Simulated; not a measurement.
# SrHfN$_{2}$: what the fields show

```
Sr Hf N
1.0
     3.31961    0.00000    0.00000
    -1.65980    2.87487    0.00000
     0.00000    0.00000   17.58413
Sr Hf N
3 3 6
Cartesian
  0.0000 0.0000 0.0000
  1.6598 0.9583 5.8613
  0.0000 1.9166 11.7228
  0.0000 1.9166 2.9307
  0.0000 0.0000 8.7921
  1.6598 0.9583 14.6534
  0.0000 0.0000 4.0994
  1.6598 0.9583 9.9609
  0.0000 1.9166 15.8222
  1.6598 0.9583 1.7619
  0.0000 1.9166 7.6232
  0.0000 0.0000 13.4847
```

Space group R-3m; a structure from a database of computed crystals, not necessarily the ambient phase.

Computed with DFT, PBEsol, PAW with the program's default frozen-core files, scalar-relativistic; relaxation of cell and atoms.

The density is the valence pseudo-density of a PAW calculation; it isn't the true density close to the nuclei.

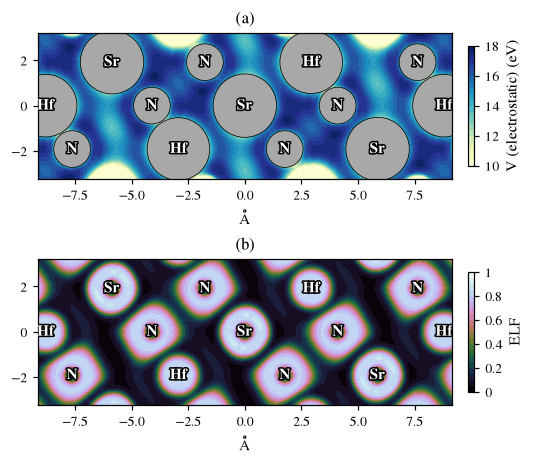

Figure 1. (a) electrostatic potential energy of an electron; (b) electron localisation function on the (110) plane of the conventional cell. Grey discs cover the atomic cores in the potential map.

**What does the map show?**

The plane passes through Sr, Hf and N nuclei.
Hf–N (2.24 Å): the ELF peaks at about 0.80 in the valence shell of N, 0.7 Å from its nucleus, and is about 0.20 at the midpoint: no shared electron pair shows on this line.
Sr–N (2.60 Å): the ELF is about 0.10 at the midpoint; an ionic contact with no shared pair.
The features right at Sr and Hf lie inside the PAW spheres, where the map follows smoothed inner orbitals and isn't to be read closely.
Outside the cores the potential energy rises away from the atoms and is highest about 1.3 Å from the nearest atoms; its zero is arbitrary.

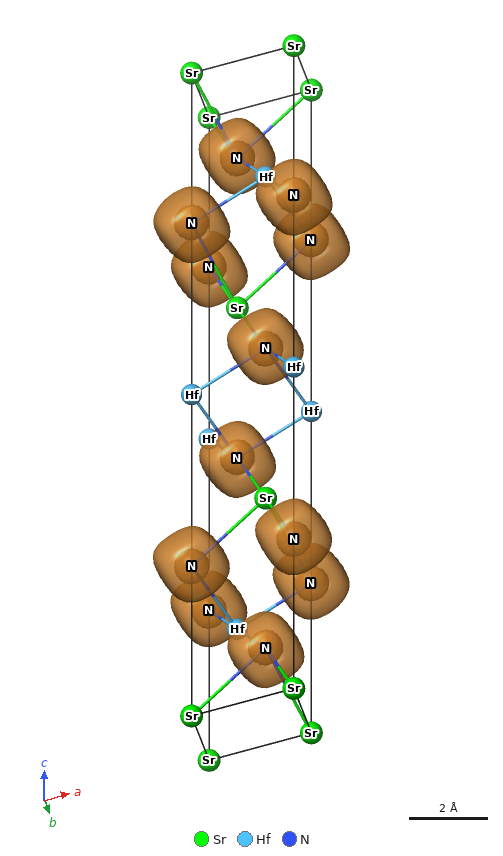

Figure 2. Isosurface of the ELF at 0.7 (orange), seen at an oblique angle. Core shells and regions of very low density are left out. Sticks mark near contacts.

**Identify the bonds, lone pairs and shells in this picture.**

The surface consists of six regions wrapped around N (the valence shell of each), counted in one cell of 12 atoms. Regions shared between cells count once.

Timing: the PBEsol relaxation behind this (4 atoms in its input) took 36 s of wall time on 2 threads of Intel Xeon 6975P-C (Granite Rapids), with a peak memory of 0.57 GiB. The command was `dft run input.yaml --threads 2 --pin off --max-ram 6144MiB --backend cpu --events-out ev --progress --plain --runs-dir out`. The host was shared, and the program was a development build.
